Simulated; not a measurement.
# Si4H11OF: single-point calculation

The run: single-point calculation of Si4H11OF. Method and program: RKS PBE0-D4/def2-TZVPP.

The geometry is the product side of a reaction. The reaction was set up to form Si1–O7 and Si2–H6 and to break Si1–Si2 and H6–O7 (atoms counted from 1 in the order of the input); sticks are drawn by distance alone. The geometry comes from this level: PBE0-D4/def2-TZVP.

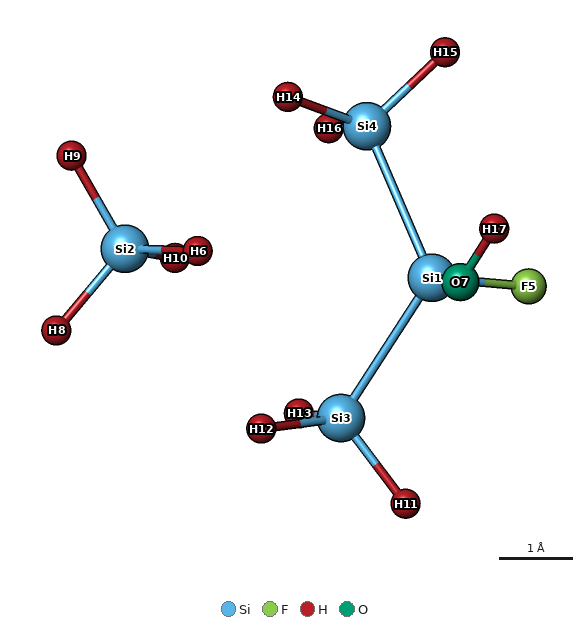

Fig. 1: The structure as given in the input (ball-and-stick view, seen on its broad side; atoms are numbered from 1 in the order of the input). Bond lengths as drawn: F–Si 1.61 Å, H–O 0.96 Å, H–Si 1.48 to 1.49 Å, O–Si 1.64 Å and Si–Si 2.35 to 2.36 Å.

**Summary**

```csv
quantity,value
outcome,converged
total energy,−36441.2438 eV
mean-field energy,−36440.8448 eV
dispersion energy,−0.3990 eV
SCF solution under orbital rotations,stable
HOMO,−7.63 eV
LUMO,−0.77 eV
hardware,"4 CPU threads and a GPU, shared host"
wall time,3.6 s (CPU time 4.7 s)
peak memory,0.95 GiB
```

**Input file**
```yaml
crystal:
  periodic: [false, false, false]
  atoms:
    - {symbol: Si, position_ang: [-0.523049, 1.611387, 0.005289]}
    - {symbol: Si, position_ang: [1.257737, -2.328139, 0.127506]}
    - {symbol: Si, position_ang: [0.229533, 0.806639, -2.068825]}
    - {symbol: Si, position_ang: [-1.557282, 0.117273, 1.506589]}
    - {symbol: F, position_ang: [-1.666080, 2.703229, -0.311544]}
    - {symbol: H, position_ang: [1.913270, -1.125261, 0.698470]}
    - {symbol: O, position_ang: [0.771024, 2.356904, 0.688554]}
    - {symbol: H, position_ang: [2.114952, -2.909929, -0.935458]}
    - {symbol: H, position_ang: [1.030599, -3.330601, 1.198751]}
    - {symbol: H, position_ang: [-0.052258, -1.940725, -0.460594]}
    - {symbol: H, position_ang: [0.483011, 1.960413, -2.972903]}
    - {symbol: H, position_ang: [1.485299, 0.025601, -1.916590]}
    - {symbol: H, position_ang: [-0.810041, -0.066880, -2.675213]}
    - {symbol: H, position_ang: [-0.567211, -0.804590, 2.125918]}
    - {symbol: H, position_ang: [-2.199590, 0.905324, 2.596464]}
    - {symbol: H, position_ang: [-2.599375, -0.687076, 0.815823]}
    - {symbol: H, position_ang: [0.689362, 2.706631, 1.577766]}
basis:
  gaussian: {orbitals: def2-TZVPP}
hamiltonian: {xc: pbe0, dispersion: d4}
output: {orbitals: {seedname: orbitals}}
```

Command:
```bash
dft run in.yaml --threads 4 --pin off --events-out ev --progress --plain --max-ram 41984MiB --backend cuda --devices 0, --max-vram 37GiB
```

**What the program printed**
```
Functional definition: PBE0
  name "PBE0"
  cite "Adamo & Barone, J. Chem. Phys. 110, 6158 (1999) doi:10.1063/1.478522"
  cite "Perdew, Burke & Ernzerhof, Phys. Rev. Lett. 77, 3865 (1996) doi:10.1103/PhysRevLett.77.3865"
  parent pbe
  parameter a = 0.25
  parameter kappa = 0.804
  parameter beta = 0.06672455060314922
  exchange = (1 - a)*pbe_x(kappa = kappa, mu = beta*pi^2/3) + a*exact_x
  correlation = pbe_c(beta = beta)
2120 factors; their error is unknown
mean field evaluation 1: about -36435.3145 eV, gradient 5.9e1 eV
mean field evaluation 2: about -36426.0171 eV, gradient 9.4e1 eV
mean field evaluation 4: about -36440.7369 eV, gradient 4.7e0 eV
mean field evaluation 8: about -36440.7660 eV, gradient 4.1e-2 eV
mean field -36440.84479178 eV, -1339.1763456062 hartree, gradient 8.3e-5 eV, S^2 0.000000; 0 other end points of the search recorded, 0 dependent functions left out
reference -36440.84483679 eV, -1339.1763472601 hartree; 42, 42 occupied and 342, 342 virtual orbitals, 2120 factors
Total energy: -36441.24382900 eV, -1339.1910099535 hartree
```

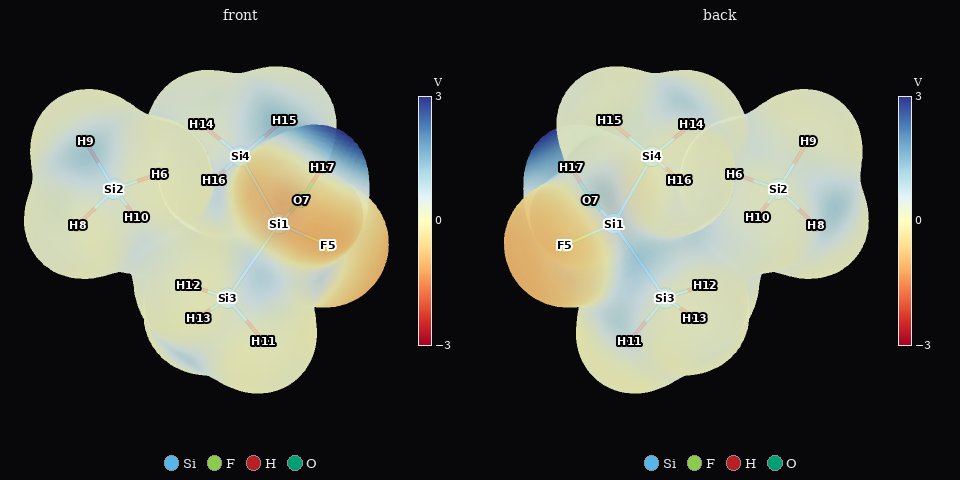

Fig. 2: The molecular electrostatic potential painted on the density surface at 0.002 e/bohr³, seen at a tilt and from behind; the colour scale runs from red (negative) to blue (positive). A positive charge is drawn to the negative regions and a negative charge to the positive ones.

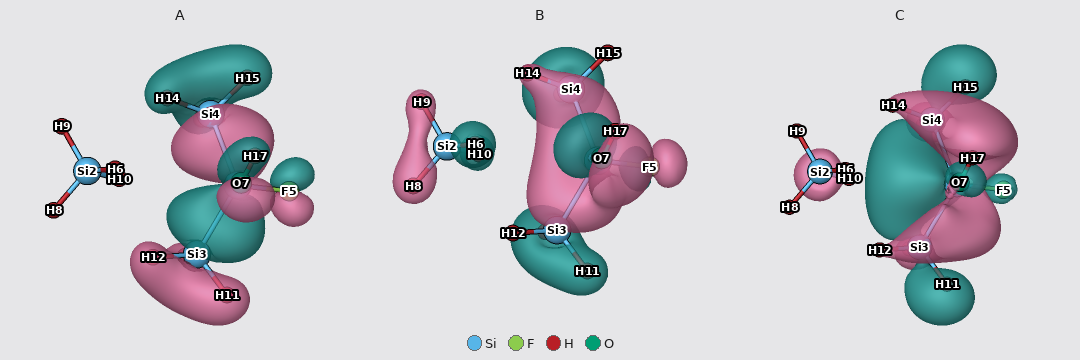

Fig. 3: Three frontier orbitals at ±0.06 Å⁻³ᐟ² (teal and pink are the two phases). B is the HOMO−1 (−9.51 eV). By Hirshfeld shares it lies mainly on O7 (25 %), Si1 (20 %), Si3 (15 %) and Si4 (10 %). A is the HOMO (−7.63 eV). By Hirshfeld shares it lies mainly on Si1 (30 %), Si4 (25 %) and Si3 (20 %). C is the LUMO (−0.77 eV). By Hirshfeld shares it lies mainly on Si1 (30 %), Si4 (20 %) and Si3 (15 %). The HOMO–LUMO gap is 6.86 eV between the orbital energies.

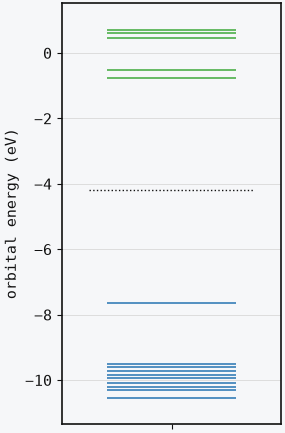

Fig. 4: Orbital energies near the frontier; the dotted line parts filled from empty levels, and levels within 0.02 eV of each other stand side by side. Highest filled −7.63 eV, lowest empty −0.77 eV, 6.86 eV apart.

Hardware used: one NVIDIA H100 GPU, with 4 threads of AMD EPYC 7R13. The machine and GPU were shared, and the program was a development build.
